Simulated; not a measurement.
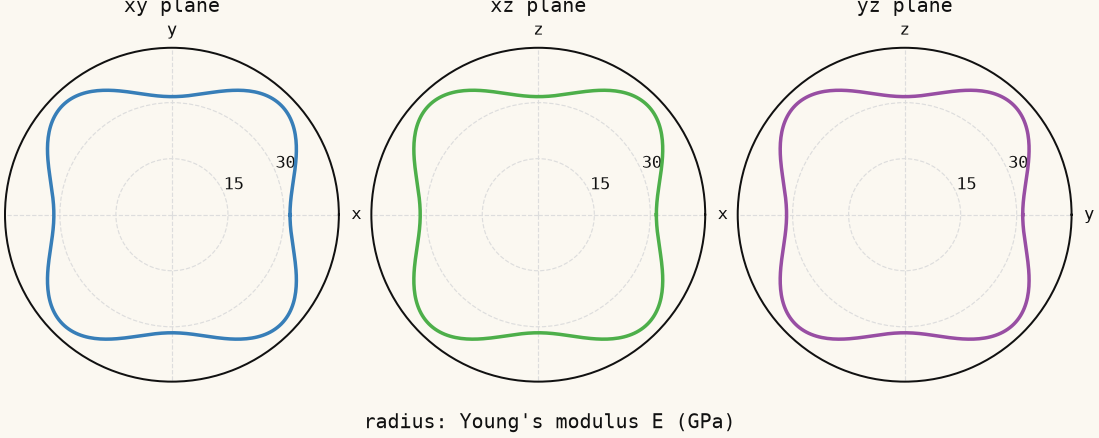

The plot gives the computed Young's modulus as a function of direction in the xy, xz and yz planes for LiBr, space group Fm-3m (No. 225) (cell built by us, not taken from a database).

Structure:
```yaml
crystal:
  lattice:
    - [0.00000, 2.75550, 2.75550]
    - [2.75550, 0.00000, 2.75550]
    - [2.75550, 2.75550, 0.00000]
  atoms:
    - { symbol: Li, position: [0.00000, 0.00000, 0.00000] }
    - { symbol: Br, position: [0.50000, 0.50000, 0.50000] }
```

Computed with an electronic-structure code: elastic stress-strain coefficients at zero temperature from small strains of the given cell, Voigt order xx yy zz yz xz xy, Cartesian axes of the cell vectors; plane waves with PAW datasets, Γ-centred k mesh. Level: PBE, no spin polarisation.

| setting | value |
| --- | --- |
| wave cutoff | 420 eV |
| k mesh | 8×8×8 |
| occupations | fixed |
| ions | relaxed |
| strain amplitude | 0.002 |

This calculation gives: bulk modulus 25.7 GPa, shear modulus 16.0 GPa, least Young's modulus over all directions 31.6 GPa and largest 46.1 GPa.

Now Br is replaced by F on all its sites, which gives LiF in the same structure (cell of 8.42 Å³/atom against 20.92). The second calculation uses k mesh 12×12×12. How do these quantities change?

The bulk modulus rises from 25.7 to 67.5 GPa (+163 %), the shear modulus rises from 16.0 to 46.2 GPa (+189 %), the least Young's modulus over all directions rises from 31.6 to 80.6 GPa (+155 %) and the largest rises from 46.1 to 139.6 GPa (+203 %).

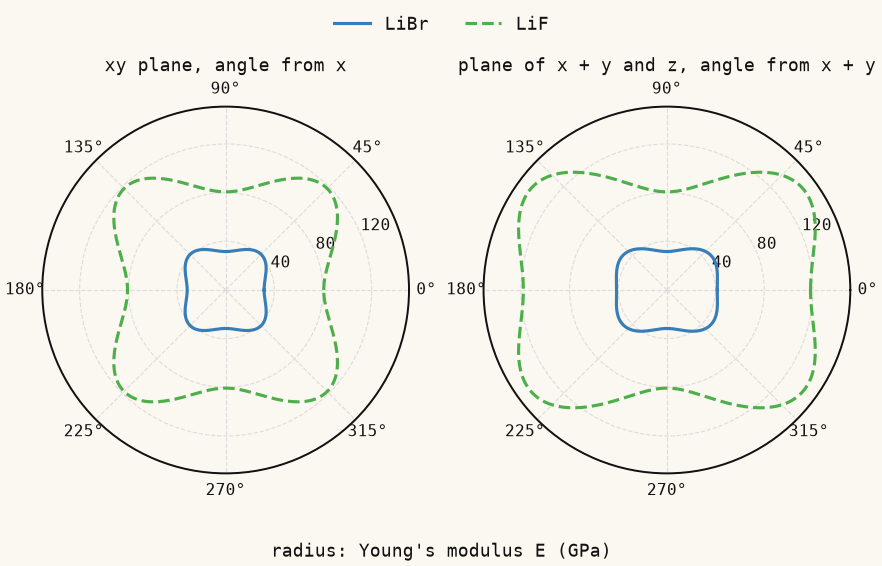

The two results together.

Timing: of two timed runs behind this (PBE elastic-constant; inputs of 2 atoms), the shorter took 6.5 s of wall time and the longer 11 s, on one thread of Arm Neoverse V1 or Arm Neoverse V2. Launch command: `dft run input.yaml --threads 1 --pin off --max-ram 2560MiB --backend cpu --events-out ev --progress --plain --runs-dir out`. The hosts were shared, and the program was a development build.
